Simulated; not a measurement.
# Ba2N (charge +10): single-point calculation

System: Ba2N (R-3m, 3 atoms in the cell, total charge +10).
Method: DFT, r2SCAN, plane waves, PAW, no spin polarisation.

The structure derives from an entry of the Crystallography Open Database. Some settings of this run were made unusual or wrong on purpose. Figures and captions count atoms from 1; the log counts them from 0 in places.

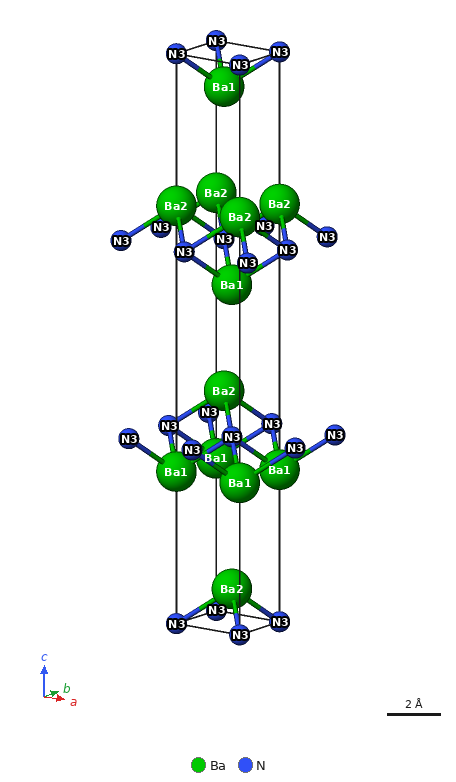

*The structure as given in the input (ball-and-stick view of the cell 3 times as large as that of the calculation, set on its symmetry axes, seen slightly off an axis; bonded neighbours outside the cell are drawn too; atoms are numbered from 1 in the order of the input). An atom can appear more than once, as a periodic image.*

Near neighbours in the periodic cell (some may lie outside the picture): Ba has 3 N at 2.73 Å; N has 6 Ba at 2.73 Å.

## The input
```yaml
crystal:
  lattice:
    - [1.995398932002, 1.152044110565, 7.359669399895]
    - [-1.995398932002, 1.152044110565, 7.359669399895]
    - [0.0, -2.304088221031, 7.35966939991]
  atoms:
    - { symbol: Ba, position: [0.2669, 0.2669, 0.2669] }
    - { symbol: Ba, position: [0.7331, 0.7331, 0.7331] }
    - { symbol: "N", position: [0.0, 0.0, 0.0] }
basis:
  ecutwfc: 500
  ecutrho_ratio: 4
kpoints:
  mp_grid: { grid: [10, 10, 10] }
hamiltonian:
  xc: r2scan
scf:
  occupations: { method: gaussian, width: 0.05 }
  max_iter: 50
output:
  forces: true
  stress: true
total_charge: 10
```

Hardware: 4 threads of Arm Neoverse V1, 24 GiB of memory available, shared host.

Launched with:
```bash
dft run input.yaml --threads 4 --pin off --max-ram 9216MiB --backend cpu --events-out ev --progress --plain --runs-dir out
```

## What the program printed
```
basis.fft_grid_basis auto: the FFT boxes are laid along the combinations [[1, 0, -1], [0, 1, -1], [0, 0, 1]] of the cell's own vectors, 3.991, 3.991 and 7.712 Å long. The dense box has 30×30×60 points. Along the cell's own vectors, as sized, it would have 60×60×60, 4.00 times as many. Of the 12 symmetry operations that the crystal satisfies within crystal.symmetry.tolerance (time reversal apart; of a slab, those that keep its plane) the dense box along the cell's own vectors carries 12, and the one as laid loses 8 of those. basis.fft_grid_basis: typed keeps the cell's own vectors: state it where this run's energies or levels are differenced outside the engine with another run's, or held beside a run that keeps those vectors.
Engine: dft, aarch64-unknown-linux-gnu
Pseudopotentials: kind: paw
Pseudopotential: Ba, paw, valence charge 10, recommended cutoff 500 eV (meta_gga), Ba.paw
Pseudopotential: N, paw, valence charge 5, recommended cutoff 500 eV (meta_gga), N.paw
Functional definition: r2SCAN
  parameter k0 = 0.174
  parameter k1 = 0.065
  parameter a1 = 4.9479
  exchange = r2scan_x(k0 = k0, k1 = k1, a1 = a1)
  correlation = r2scan_c
Crystal: 3 atoms, lattice volume = 101.510 Å³
Basis set: ecut = 500 eV, 2583 PW (Γ), FFT grids on a1−a3, a2−a3, a3, exchange–correlation on 120×120×240 points (64 copies of the dense FFT grid, shifted against one another)
Bands: 12, of which v1, the nominal top of the filled ones, is band 8 counted from 1 (7 counted from 0)
Symmetry: 12 space group operations
Space group: R-3m (ITA 166), of the structure as read, at distance tolerance 4.7e-5 Å
k-points: 116 of 1000
Non-local potential: Ba, projectors of the file, l = 0: 3, l = 1: 2, l = 2: 2, l = 3: 2
Non-local potential: N, projectors of the file, l = 0: 2, l = 1: 2, l = 2: 1
PAW form: soft (Blöchl's): semilocal exchange-correlation on the pseudo side does not see the compensation charge
PAW frozen core: Ba, regenerated for the run's functional (the file was generated under x = pbe(κ = 0.804, μ = 0.2195149727645171), c = pbe(β = 0.06672455060314922))
PAW frozen core: N, regenerated for the run's functional (the file was generated under x = pbe(κ = 0.804, μ = 0.2195149727645171), c = pbe(β = 0.06672455060314922))
PAW one-centre angular grid: Ba, 302 points (default); XC on 160 Gauss nodes
PAW one-centre angular grid: N, 302 points (default); XC on 160 Gauss nodes
Initial density: superposition of atomic densities (neutral atoms scaled as one to the charged cell's electrons: chi_scale 0, normalization atom), corrected by the library's trained network
Initial wavefunctions: pseudopotential atomic-orbital guess
Functional: x = r2scan, c = r2scan; τ floored in thin density (d = 2e-4 eV/Å³)
SCF iter   1: F=—  HF=-12315.750419 eV  |F-HF|=—  |Δ(HF+E_count)|=         —  Δρ=2.46e-1  dr2=1.05e2  dr2_τ=3.20e0  ethr=1.77e-3  ⟨swp⟩=15.4  Hψ=19831  notcnv=0
preconditioner: auto → none  [insulator: Δε(μ)=0.077 eV  Ē_g=2.533 eV  σ=0.050 eV  W_gap=0.64  n_scr=16 (ndim 8)  ℏωp=11.1 eV  f_vac=0.000  D(μ)=5.00/eV (n_scr^D=42)  ε∞_Penn≈20.1]
SCF iter   2: F=—  HF=-12361.081624 eV  |F-HF|=—  |Δ(HF+E_count)|=    4.53e1  Δρ=3.20e-1  dr2=2.02e2  dr2_τ=1.10e1  ethr=1.77e-3  ⟨swp⟩=10.6  Hψ=8465  notcnv=0  defer=235
SCF iter   3: F=—  HF=-12314.280092 eV  |F-HF|=—  |Δ(HF+E_count)|=    4.68e1  Δρ=1.54e-1  dr2=4.21e1  dr2_τ=1.72e0  ethr=1.77e-3  ⟨swp⟩=6.0  Hψ=6900  notcnv=0
SCF iter   4: F=—  HF=-12309.376766 eV  |F-HF|=—  |Δ(HF+E_count)|=    4.90e0  Δρ=2.59e-1  dr2=9.77e1  dr2_τ=1.27e1  ethr=1.77e-3  ⟨swp⟩=5.0  Hψ=5600  notcnv=0  recentre
SCF iter   5: F=—  HF=-12303.629890 eV  |F-HF|=—  |Δ(HF+E_count)|=    5.75e0  Δρ=6.40e-2  dr2=7.78e0  dr2_τ=4.57e-2  ethr=1.77e-3  ⟨swp⟩=4.8  Hψ=4380  notcnv=0
SCF iter   6: F=—  HF=-12304.036830 eV  |F-HF|=—  |Δ(HF+E_count)|=   4.07e-1  Δρ=1.21e-1  dr2=2.42e1  dr2_τ=2.38e0  ethr=1.77e-3  ⟨swp⟩=4.0  Hψ=4371  notcnv=0  recentre
SCF iter   7: F=—  HF=-12303.854811 eV  |F-HF|=—  |Δ(HF+E_count)|=   1.82e-1  Δρ=6.80e-2  dr2=8.50e0  dr2_τ=4.70e-1  ethr=1.77e-3  ⟨swp⟩=4.9  Hψ=4958  notcnv=0
SCF iter   8: F=—  HF=-12302.710767 eV  |F-HF|=—  |Δ(HF+E_count)|=    1.14e0  Δρ=2.23e-2  dr2=8.52e-1  dr2_τ=3.34e-2  ethr=1.77e-3  ⟨swp⟩=3.0  Hψ=3838  notcnv=0
SCF iter   9: F=—  HF=-12302.680552 eV  |F-HF|=—  |Δ(HF+E_count)|=   3.02e-2  Δρ=1.75e-2  dr2=5.15e-1  dr2_τ=3.79e-2  ethr=1.77e-3  ⟨swp⟩=1.0  Hψ=1392  notcnv=0
SCF iter  10: F=—  HF=-12302.632532 eV  |F-HF|=—  |Δ(HF+E_count)|=   4.80e-2  Δρ=2.47e-3  dr2=6.83e-3  dr2_τ=5.37e-4  ethr=1.77e-3  ⟨swp⟩=2.0  Hψ=1741  notcnv=0
SCF iter  11: F=—  HF=-12302.631418 eV  |F-HF|=—  |Δ(HF+E_count)|=   1.11e-3  Δρ=4.76e-4  dr2=1.71e-4  dr2_τ=1.18e-5  ethr=4.55e-5  ⟨swp⟩=2.0  Hψ=2203  notcnv=0
SCF iter  12: F=—  HF=-12302.631462 eV  |F-HF|=—  |Δ(HF+E_count)|=   4.38e-5  Δρ=3.46e-4  dr2=2.18e-4  dr2_τ=9.64e-6  ethr=1.14e-6  ⟨swp⟩=2.3  Hψ=2213  notcnv=0
SCF iter  13: F=—  HF=-12302.631448 eV  |F-HF|=—  |Δ(HF+E_count)|=   1.45e-5  Δρ=2.36e-5  dr2=3.09e-7  dr2_τ=3.89e-8  ethr=1.14e-6  ⟨swp⟩=1.2  Hψ=1415  notcnv=0
SCF iter  14: F=—  HF=-12302.631447 eV  |F-HF|=—  |Δ(HF+E_count)|=   3.02e-7  Δρ=2.83e-5  dr2=1.44e-6  dr2_τ=8.38e-8  ethr=6.77e-10  ⟨swp⟩=7.7  Hψ=6872  notcnv=0
SCF iter  15: F=-12302.631447 eV  HF=-12302.631447 eV  |F-HF|=6.03e-8  |Δ(HF+E_count)|=   1.03e-7  Δρ=6.27e-6  dr2=6.82e-8  dr2_τ=5.00e-9  ethr=6.77e-10  ⟨swp⟩=4.2  Hψ=5727  notcnv=0
SCF 1 converged in 15 iterations: F = -12302.631447 eV  dr2 = 6.82e-8
  greatest PAW one-centre occupation: 0.959 electrons in one spin orbital (limit 2), on the Ba atom at site 1 (counted from 0), in its partial waves of l = 0
```

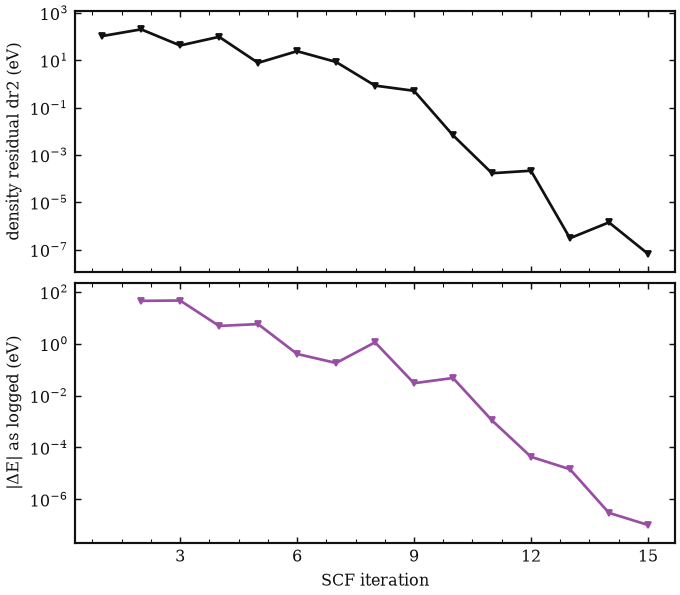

*Convergence of the self-consistent field: density residual dr2 and size of the energy change against the SCF iteration.*

The residual falls unevenly and jumps up by a factor of two or more 3 times on the way down.

```
SCF converged after 15 iterations
Free energy (F): -12302.631447 eV
Harris-Foulkes:  -12302.631447 eV  (|F-HF|=6.03e-8)
Internal energy: -12302.615844 eV  (E = F + TS)
E sigma→0 (E₀):  -12302.623646 eV
Entropy (-TS):   -0.015603 eV (-5.201 meV/atom)
Fermi energy:    -11.115042 eV
--- Per-component energies (eV) ---
  E_band       = -262.671771
  E_kinetic    = 299.602073
  E_local      = -915.321474  (includes V_loc(G=0)·N_el)
  E_nonlocal   = 132.186049
  E_hartree    = 253.006305
  E_xc         = -264.304645
  E_vxc        = -228.933497  (∫ρ·V_xc dr)
  E_paw        = -10612.933683  (= ΣΔE_a)
  E_vpaw       = -70.245808  (= ΣTr[D̂ρ^β])
  E_aug_tail   = 0.000004  (compensation charges beyond the density's cutoff)
  E_vtau       = 14.030903  (kinetic-family band-sum trace: ∫τ·v_τ [+ j·A + Jᵃ·Aᵃ] dr)
  E_ewald      = -1194.961741
  E_core_change = 0.111267  (= ΣΔE_core)
  E_smearing   = -0.015603  (= −TS)
  E_closure    = 0.000000  (closes the sum)
  E_deformation_potential = 148.957635  (in the stress; not in F)
  Σ components = -12302.631447   (vs F -12302.631447, Δ=0.00e0)
--- Forces (eV/Å), atoms counted from 1 ---
  atom   1  Ba     0.00000000    -0.00000000   -26.73127394
  atom   2  Ba     0.00000000     0.00000000    26.73127394
  atom   3  N      0.00000000    -0.00000000     0.00000000
  max |Σ_I F_I| component: 3.55e-15 eV/Å
--- Stress (GPa, compression-positive) ---
       63.857616       0.000000       0.000000
        0.000000      63.857616      -0.000000
        0.000000      -0.000000     -22.995133
  P = ⅓ Tr σ = 34.9067 GPa (349.067 kbar)
```

## Outcome

- outcome: converged
- space group (tolerance 0.01 Å): R-3m (166)
- electrons treated: 15
- free energy: −12302.6314 eV
- Fermi energy: −11.115 eV
- pressure: 34.91 GPa
- largest force (length of the vector): 26.731 eV/Å
- wall time: 12 s (CPU time 48 s)
- peak memory: 0.72 GiB

## What went wrong

A setting was made wrong on purpose: a charge that the system can't hold (`total_charge`). The cell cannot bind or give up so many electrons; the background charge dominates. The run converged all the same; its numbers are those of the faulty input and shouldn't be used. The cell is charged and computed with a neutralising background, so its energy and pressure depend on the cell and aren't those of a real crystal.
